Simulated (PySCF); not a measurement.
# UBLYP/cc-pVTZ run of CHS (thioformyl radical)

What is the energy change on altering one bond length of CHS (thioformyl radical) at UBLYP/cc-pVTZ? The job is set up through a Python script.

Program for the calculation: PySCF 2.14.0.

2 further runs of the same task are left out: 2 set aside as unsound or not needed. Runs told in other sessions of the task aren't counted.

## 1. The structure to begin with

CHS: 3 atoms, total charge 0, spin state doublet. SMILES: `[CH]=S`. The shape is that of a GFN2-xTB optimisation.

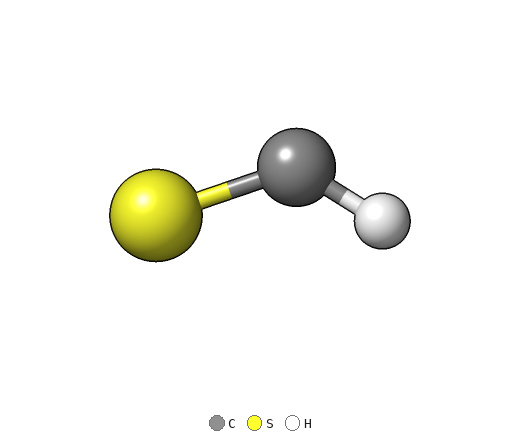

The structure, seen from a chosen angle (carbon grey, sulfur yellow, hydrogen white).

## 2. The energy at UBLYP/cc-pVTZ

job.py

```python
# [CH]=S
from pyscf import gto, dft

system = gto.M(
    atom='C -0.162530 0.369280 -0.045900; S 1.131220 -0.233320 0.594460; H -0.968690 -0.135960 -0.548560',
    max_memory=1860,
    charge=0,
    verbose=4,
    basis='cc-pvtz',
    spin=1,
)

ks = dft.UKS(system)
ks.xc = 'blyp'
ks.conv_tol = 1e-10
ks.grids.level = 5
ks.kernel()
if not ks.converged:
    ks = ks.newton().run(ks.mo_coeff, ks.mo_occ)

energy = ks.e_tot
print('E(%s) = %.9f' % ('BLYP', energy))
```

Started as:

```console
$ OMP_NUM_THREADS=1 python job.py
```

Log:

```text
PySCF version 2.14.0

[INPUT] num. atoms = 3
[INPUT] num. electrons = 23
[INPUT] charge = 0
[INPUT] spin (= nelec alpha-beta = 2S) = 1
[INPUT] symmetry False subgroup None
[INPUT] Mole.unit = angstrom
[INPUT] Symbol           X                Y                Z      unit          X                Y                Z       unit  Magmom
[INPUT]  1 C     -0.162530000000   0.369280000000  -0.045900000000 AA   -0.307137187026   0.697838063279  -0.086738429118 Bohr   0.0
[INPUT]  2 S      1.131220000000  -0.233320000000   0.594460000000 AA    2.137695986630  -0.440910899384   1.123366592009 Bohr   0.0
[INPUT]  3 H     -0.968690000000  -0.135960000000  -0.548560000000 AA   -1.830558799605  -0.256927163896  -1.036628162891 Bohr   0.0

nuclear repulsion = 38.964786289071
number of shells = 24
number of NR pGTOs = 117
number of NR cGTOs = 78
basis = cc-pvtz
ecp = {}

******** <class 'pyscf.dft.uks.UKS'> ********
method = UKS
initial guess = minao
damping factor = 0
level_shift factor = 0
DIIS = <class 'pyscf.scf.diis.CDIIS'>
diis_start_cycle = 1
diis_space = 8
diis_damp = 0
SCF conv_tol = 1e-10
SCF conv_tol_grad = None
SCF max_cycles = 50
direct_scf = True
direct_scf_tol = 1e-13
number electrons alpha = 12  beta = 11
XC library pyscf.dft.libxc version 7.0.0
    S. Lehtola, C. Steigemann, M. J.T. Oliveira, and M. A.L. Marques.,  SoftwareX 7, 1–5 (2018)
XC functionals = blyp
    A. D. Becke.,  Phys. Rev. A 38, 3098 (1988)
    C. Lee, W. Yang, and R. G. Parr.,  Phys. Rev. B 37, 785 (1988)
    B. Miehlich, A. Savin, H. Stoll, and H. Preuss.,  Chem. Phys. Lett. 157, 200 (1989)
radial grids:
    Treutler-Ahlrichs [JCP 102, 346 (1995); DOI:10.1063/1.469408] (M4) radial grids

becke partition: Becke, JCP 88, 2547 (1988); DOI:10.1063/1.454033
pruning grids: <function nwchem_prune>
grids dens level: 5
symmetrized grids: False
atomic radii adjust function: <function treutler_atomic_radii_adjust>
small_rho_cutoff = 0
Set gradient conv threshold to 1e-05
tot grids = 109568
init E= -436.962604523284
[... the frontier-level lines of each cycle are left out ...]


cycle= 1 E= -436.810692167067  delta_E= 0.152  |g|= 0.175  |ddm|= 1.09
cycle= 2 E= -436.711602139809  delta_E= 0.0991  |g|= 0.428  |ddm|= 0.378
cycle= 3 E= -436.818313980549  delta_E= -0.107  |g|= 0.124  |ddm|= 0.331
cycle= 4 E= -436.827970770955  delta_E= -0.00966  |g|= 0.0161  |ddm|= 0.097
cycle= 5 E= -436.828106285784  delta_E= -0.000136  |g|= 0.00328  |ddm|= 0.013
cycle= 6 E= -436.828115465024  delta_E= -9.18e-06  |g|= 0.001  |ddm|= 0.00434
cycle= 7 E= -436.828116351045  delta_E= -8.86e-07  |g|= 0.000357  |ddm|= 0.00144
cycle= 8 E= -436.828116586436  delta_E= -2.35e-07  |g|= 0.000142  |ddm|= 0.000787
cycle= 9 E= -436.828116614695  delta_E= -2.83e-08  |g|= 6.14e-05  |ddm|= 0.000268
cycle= 10 E= -436.82811661961  delta_E= -4.91e-09  |g|= 2.45e-05  |ddm|= 0.000127
cycle= 11 E= -436.828116619993  delta_E= -3.84e-10  |g|= 4.43e-06  |ddm|= 2.22e-05
cycle= 12 E= -436.828116620006  delta_E= -1.27e-11  |g|= 6.37e-07  |ddm|= 4.49e-06
Extra cycle  E= -436.828116620006  delta_E= 6.82e-13  |g|= 1.91e-06  |ddm|= 1.69e-06
converged SCF energy = -436.828116620006  <S^2> = 0.75328713  2S+1 = 2.0032844
E(BLYP) = -436.828116620
```

It took 4.2 s on 1 thread of AMD EPYC 9R45 (Zen 5), shared host; peak memory 0.38 GiB.

## 3. The distorted shape, same level

input.xyz

```xyz
3

C     -1.197524     0.851357    -0.558185
S      1.131220    -0.233320     0.594460
H     -2.003684     0.346117    -1.060845
```

calc.py

```python
from pyscf import gto, dft

molecule = gto.M(
    atom='input.xyz',
    max_memory=1860,
    spin=1,
    basis='cc-pvtz',
    verbose=3,
)

calc0 = dft.UKS(molecule, xc='blyp')
calc0.conv_tol = 1e-10
calc0.grids.level = 5
calc0.kernel()
if not calc0.converged:
    calc0 = calc0.newton().run(calc0.mo_coeff, calc0.mo_occ)

etot = calc0.e_tot
print('Final energy', etot)
```

Started as:

```console
$ OMP_NUM_THREADS=1 python calc.py
```

Log:

```text
WARN: HOMO -0.233120050295117 >= LUMO -0.233120050295115

WARN: HOMO -0.132505801543429 >= LUMO -0.134361677391277

converged SCF energy = -436.628555477639  <S^2> = 1.3930046  2S+1 = 2.5635948
Final energy -436.62855547763945
```

Wall time 13 s (1 thread of AMD EPYC 9R45 (Zen 5), shared host); peak memory 0.38 GiB.

## 4. Outcome

At UBLYP/cc-pVTZ:

```
                                                         quantity          value
                                        first shape: total energy  -436.82812 Eh
                                       first shape: dipole moment         0.98 D
                  first shape: HOMO energy (highest over α and β)       -4.57 eV
                   first shape: LUMO energy (lowest over α and β)       -3.33 eV
                                                first shape: ⟨S²⟩          0.753
                                    distorted shape: total energy  -436.62856 Eh
                                   distorted shape: dipole moment         1.71 D
              distorted shape: HOMO energy (highest over α and β)       -6.24 eV
               distorted shape: LUMO energy (lowest over α and β)       -5.66 eV
                                            distorted shape: ⟨S²⟩          1.393
energy change with the C1–S2 bond stretched from 1.564 to 2.816 Å       5.430 eV
```

In words: With the C1–S2 bond stretched from 1.564 to 2.816 Å the energy rises by 5.43 eV (524 kJ/mol). The first shape isn't relaxed at this level, so the change isn't measured from a minimum. Mulliken charges (first shape) run from -0.22 on C1 to +0.15 on H3. ⟨S²⟩ (distorted shape) is 1.39 where a pure doublet has 0.75: the reference is spin-contaminated. Mulliken charges (distorted shape) run from -0.11 on C1 to +0.14 on H3.
